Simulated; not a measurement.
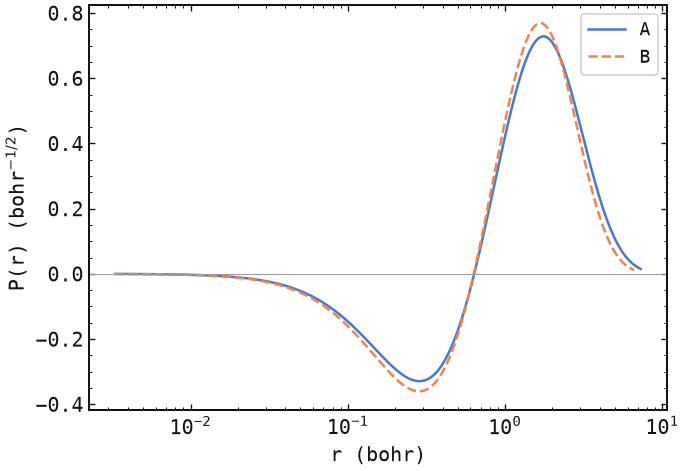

Two charge states of phosphorus were computed: P²⁺ in [Ne] 3s2 3p1 (3p1/2: 1); P⁺ in [Ne] 3s2 3p2 (3p1/2: 2). Level of theory: Dirac Kohn-Sham, PBEsol, spin-unpolarised, spherical densities, point nucleus. Computed with the in-house radial solver.

The plot shows P(r) = r R(r) of the 3p1/2 orbital in both runs (large components where relativistic).

### Assign A and B.

A is P⁺ in [Ne] 3s2 3p2 (3p1/2: 2) (⟨r⟩ = 2.13 bohr, eigenvalue −14.2 eV); B is P²⁺ in [Ne] 3s2 3p1 (3p1/2: 1) (⟨r⟩ = 1.97 bohr, eigenvalue −24.3 eV). Fewer electrons screen less, so the orbital shrinks.

Run times: two timed runs behind this needed 0.06 s of wall time each, on one thread (processor not recorded).
